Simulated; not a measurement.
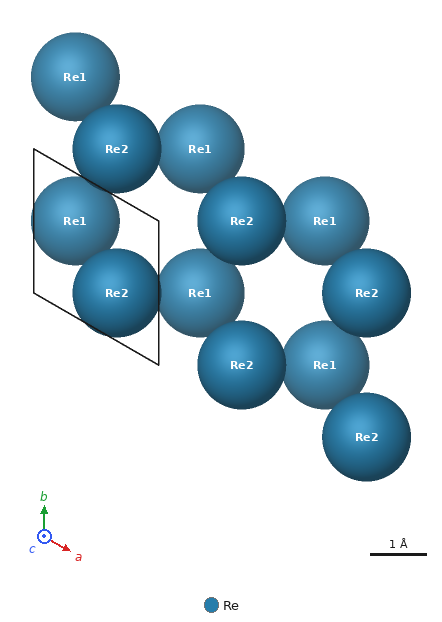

The structure (spheres-only view of the cell of the calculation, repeated 3 × 2 × 1, along the c axis; atoms are numbered from 1 in the order of the input). An atom can appear more than once, as a periodic image.

# Re: field-gradient calculation

- system: Re (P6₃/mmc, 2 atoms in the cell)
- method: DFT, PBE, PAW with the program's default frozen-core files, scalar-relativistic, no spin polarisation

The structure derives from an entry of the Crystallography Open Database. It belongs to a series of runs on one base structure; here: PAW files, cutoff 600 eV. Figures and captions count atoms from 1; the log counts them from 0 in places.

### The input
```yaml
crystal:
  lattice:
    - [2.6029010724, 0.0, 0.0]
    - [-1.3014505362, 2.2541784522, 0.0]
    - [0.0, 0.0, 4.162]
  atoms:
    - { symbol: Re, position: [0.3333333333, 0.6666666667, 0.25] }
    - { symbol: Re, position: [0.6666666667, 0.3333333333, 0.75] }
kpoints:
  mp_grid: { grid: [18, 18, 10] }
scf:
  occupations: { method: fermi_dirac, width: 0.05 }
hamiltonian:
  xc: pbe
  pseudopotentials: { kind: paw }
output:
  forces: true
  stress: true
  eigenvalues: true
  efg: { contact_densities: true }
basis:
  ecutwfc: 600
```

Command:
```bash
dft run input.yaml --threads 1 --pin off --max-ram 2048MiB --backend cpu --events-out ev --progress --plain --runs-dir out
```

### Log
```
Re: output.efg is read without spin–orbit coupling, which moves field gradients at and beside such atoms by some per cent and up to a factor of two; PAW files take it under magnetization.noncollinear and magnetization.spin_orbit
Engine: dft, aarch64-unknown-linux-gnu
Pseudopotentials: kind: paw
Pseudopotential: Re, paw, valence charge 15, recommended cutoff 420 eV (normal), Re.paw
Functional definition: PBE
  parameter kappa = 0.804
  parameter beta = 0.06672455060314922
  exchange = pbe_x(kappa = kappa, mu = beta*pi^2/3)
  correlation = pbe_c(beta = beta)
Crystal: 2 atoms, lattice volume = 24.420 Å³
Basis set: ecut = 600 eV, 809 PW (Γ), exchange–correlation on 48×48×72 points (8 copies of the dense FFT grid, shifted against one another)
Bands: 19, of which v1, the nominal top of the filled ones, is band 15 counted from 1 (14 counted from 0)
Symmetry: 24 space group operations
Space group: P63/mmc (ITA 194), of the structure as read, at distance tolerance 2.9e-5 Å
k-points: 222 of 3240
Non-local potential: Re, projectors of the file, l = 0: 3, l = 1: 2, l = 2: 2, l = 3: 1
PAW form: soft (Blöchl's): semilocal exchange-correlation on the pseudo side does not see the compensation charge
PAW one-centre angular grid: Re, 590 points (default); XC on 64 Gauss nodes
Initial density: superposition of atomic densities (neutral atoms: chi_scale 0, normalization atom), corrected by the library's trained network
Initial wavefunctions: pseudopotential atomic-orbital guess
Functional: x = pbe(κ = 0.804, μ = 0.2195149727645171), c = pbe(β = 0.06672455060314922)
SCF iter   1: F=—  HF=-21734.521962 eV  |F-HF|=—  |Δ(HF+E_count)|=         —  Δρ=9.25e-3  dr2=5.95e-3  ethr=1.77e-3  ⟨swp⟩=5.8  Hψ=20417  notcnv=0
preconditioner: auto → none  [metal: Δε(μ)=0.017 eV  Ē_g=7.657 eV  σ=0.050 eV  W_gap=0.08  n_scr=8 (ndim 8)  ℏωp=28.1 eV  f_vac=0.000  D(μ)=1.36/eV (n_scr^D=22)  sad-step TF]
SCF iter   2: F=—  HF=-21734.523269 eV  |F-HF|=—  |Δ(HF+E_count)|=   1.31e-3  Δρ=5.41e-3  dr2=2.20e-3  ethr=1.98e-5  ⟨swp⟩=1.2  Hψ=6081  notcnv=0
SCF iter   3: F=—  HF=-21734.524006 eV  |F-HF|=—  |Δ(HF+E_count)|=   7.37e-4  Δρ=4.23e-4  dr2=2.58e-5  ethr=7.35e-6  ⟨swp⟩=2.0  Hψ=5789  notcnv=0
SCF iter   4: F=—  HF=-21734.523997 eV  |F-HF|=—  |Δ(HF+E_count)|=   9.61e-6  Δρ=1.34e-4  dr2=9.26e-7  ethr=8.61e-8  ⟨swp⟩=2.0  Hψ=7112  notcnv=0
iter 5 did not close the SCF: its close was put off for the readings that it lacked (scf_convergence_deferred on its scf_iter line)
SCF iter   5: F=-21734.523997 eV  HF=-21734.523997 eV  |F-HF|=4.94e-9  |Δ(HF+E_count)|=   6.01e-7  Δρ=9.12e-6  dr2=1.08e-8  ethr=3.09e-9  ⟨swp⟩=2.0  Hψ=6241  notcnv=0
SCF iter   6: F=-21734.523997 eV  HF=-21734.523997 eV  |F-HF|=8.00e-11  |Δ(HF+E_count)|=   1.81e-9  Δρ=1.56e-6  dr2=2.78e-10  ethr=3.60e-11  ⟨swp⟩=1.7  Hψ=13855  notcnv=0
SCF 1 converged in 6 iterations: F = -21734.523997 eV  dr2 = 2.78e-10
  greatest PAW one-centre occupation: 1.000 electrons in one spin orbital (limit 2), on the Re atom at site 1 (counted from 0), in its partial waves of l = 0
```

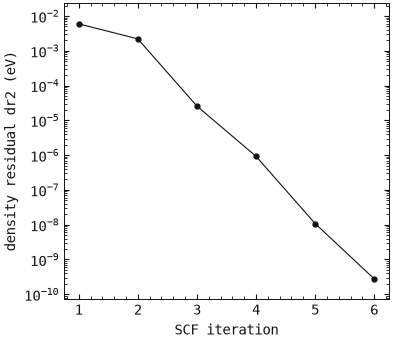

Convergence of the self-consistent field: density residual dr2 against the SCF iteration. The residual falls at every step.

```
SCF converged after 6 iterations
Free energy (F): -21734.523997 eV
Harris-Foulkes:  -21734.523997 eV  (|F-HF|=8.00e-11)
Internal energy: -21734.512730 eV  (E = F + TS)
E sigma→0 (E₀):  -21734.518364 eV
Entropy (-TS):   -0.011268 eV (-5.634 meV/atom)
Fermi energy:    29.650885 eV
--- Per-component energies (eV) ---
  E_band       = 17.819853
  E_kinetic    = 1112.178800
  E_local      = -1204.748427  (includes V_loc(G=0)·N_el)
  E_nonlocal   = 96.902525
  E_hartree    = 461.998314
  E_xc         = -817.482835
  E_vxc        = -620.550076  (∫ρ·V_xc dr)
  E_paw        = -17319.986106  (= ΣΔE_a)
  E_vpaw       = -289.959128  (= ΣTr[D̂ρ^β])
  E_aug_tail   = -0.000027  (compensation charges beyond the density's cutoff)
  E_ewald      = -4063.374973
  E_smearing   = -0.011268  (= −TS)
  E_closure    = -0.000000  (closes the sum)
  Σ components = -21734.523997   (vs F -21734.523997, Δ=0.00e0)
--- Forces (eV/Å), atoms counted from 1 ---
  atom   1  Re    -0.00000000     0.00000000     0.00000000
  atom   2  Re     0.00000000    -0.00000000     0.00000000
  max |Σ_I F_I| component: 9.25e-18 eV/Å
--- Stress (GPa, compression-positive) ---
      111.553135      -0.000000       0.000000
        0.000000     111.553135       0.000000
        0.000000       0.000000     120.334934
  P = ⅓ Tr σ = 114.4804 GPa (1144.804 kbar)
--- PAW observables at the nuclei: V_zz in 10²¹ V/m², potentials from the cell's mean, atoms counted from 1 ---
  atom   1  Re V_zz =    -8.863099   η = 0.0000   by run symmetry: allowed
            electrostatic potential = -15152.093922 V   contact ρ = 9543613.150160 e/Å³
  atom   2  Re V_zz =    -8.863099   η = 0.0000   by run symmetry: allowed
            electrostatic potential = -15152.093922 V   contact ρ = 9543613.150160 e/Å³
--- Band table (eV; the first three rows and the last of 222) ---
  k-point 0: bands = ["-50.0661", "-49.7743", "-13.2516", "-11.3100", "-11.3100", "-10.9825", "-10.9825", "-10.9052", "18.6114", "21.5697", "27.4597", "27.4597", "27.6662", "28.6202", "28.6202", "29.6886", "29.6886", "31.0663", "33.8888"]
  k-point 1: bands = ["-50.0591", "-49.7816", "-13.1997", "-11.3021", "-11.3021", "-10.9907", "-10.9907", "-10.9694", "18.7670", "21.6067", "27.3738", "27.3738", "27.5693", "28.5108", "28.5108", "29.9257", "29.9257", "30.6496", "33.9360"]
  k-point 2: bands = ["-50.0387", "-49.8027", "-13.0479", "-11.2792", "-11.2792", "-11.1535", "-11.0143", "-11.0143", "19.2134", "21.6977", "27.2164", "27.2164", "27.3105", "28.2300", "28.2300", "29.6280", "30.5241", "30.5241", "34.0015"]
  k-point 221: bands = ["-49.7358", "-49.7358", "-12.7863", "-12.7863", "-12.2884", "-12.2884", "-11.3163", "-11.3163", "23.8905", "23.8905", "24.9652", "24.9652", "27.2297", "27.2297", "29.6188", "29.6188", "33.8573", "33.8573", "41.5824"]
```

### Key numbers

- outcome: converged
- space group (tolerance 0.01 Å): P6₃/mmc (194)
- electrons treated: 30
- free energy: −21734.5240 eV
- Fermi energy: 29.651 eV
- pressure: 114.48 GPa
- field gradient V_zz (10²¹ V/m²): Re −8.86, Re −8.86
- largest force (length of the vector): under 0.001 eV/Å
- hardware: 1 thread of Arm Neoverse V1, 24 GiB of memory available, shared host
- wall time: 8.7 s
- peak memory: 0.43 GiB

### Remarks

Warnings of the run: the field gradients leave out spin–orbit coupling. Spin–orbit coupling is left out, which matters for Re. The cell is under a pressure of 114 GPa at this level, so it is not at its equilibrium volume.
